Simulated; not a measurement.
# Charge states of P_F in BaF₂

P on an F site (P_F) in BaF₂ (Fm3̄m), in a supercell of 54 atoms. The total energies were computed with r²SCAN, at geometries from PBEsol. Formation energies are given with chemical potentials of the pure elements. For F that is the F-rich limit. Other conditions shift all charge states alike, by an amount that depends on the compounds of P too. The solid line is the lowest formation energy, dotted lines continue each charge state, and the slope is the charge.

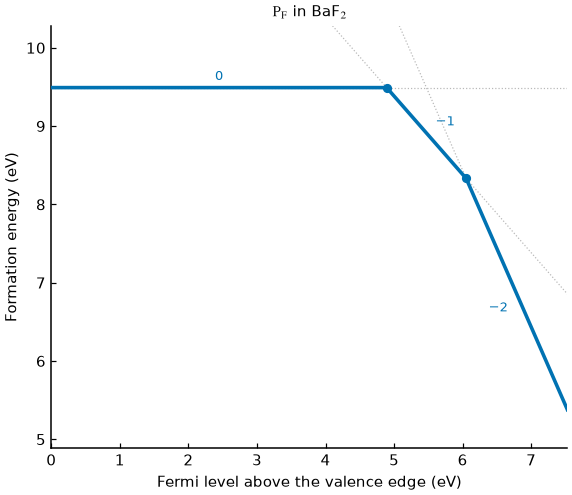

From the valence edge to the conduction edge the lowest charge state goes 0 → −1 → −2. The transition levels are ε(0/−1) = 4.89 eV and ε(−1/−2) = 6.05 eV above the valence edge.

Charge states from 0 to −2 were run. The corrections for finite cell size reach 0.80 eV. The gap is 7.53 eV in r²SCAN, as a rule still less than the measured one. P is taken from the pure element. If one of its compounds is more stable under these conditions, the defect costs more, by the same amount in every charge state.

Wall times in the study that this comes from, which may hold more runs than are used here, all on 4 threads of Arm Neoverse V1, shared host:

| run | level | formula | atoms | charge | k-mesh | cutoff | wall time |
| --- | --- | --- | --- | --- | --- | --- | --- |
| SCF | r2SCAN | Ba18PF35 | 54 | -2 | 1×1×1 | 500 eV | 39 s |
| SCF and fields at the nuclei | r2SCAN, spin-polarised | Ba18PF35 | 54 | -1 | 1×1×1 | 500 eV | 2.3 min |
| SCF and fields at the nuclei | r2SCAN, spin-polarised | Ba18PF35 | 54 | 0 | 1×1×1 | 500 eV | 2.2 min |
| SCF and bands | r2SCAN | BaF2 | 3 | 0 | 2×3×3 | 500 eV | 6.6 s |
| place-levels (post-processing) | r2SCAN | Ba18PF35 | 54 | 0 | – | – | 0.19 s |

Each time is that of one step. Some steps read the files of earlier runs, which need not all be listed here.
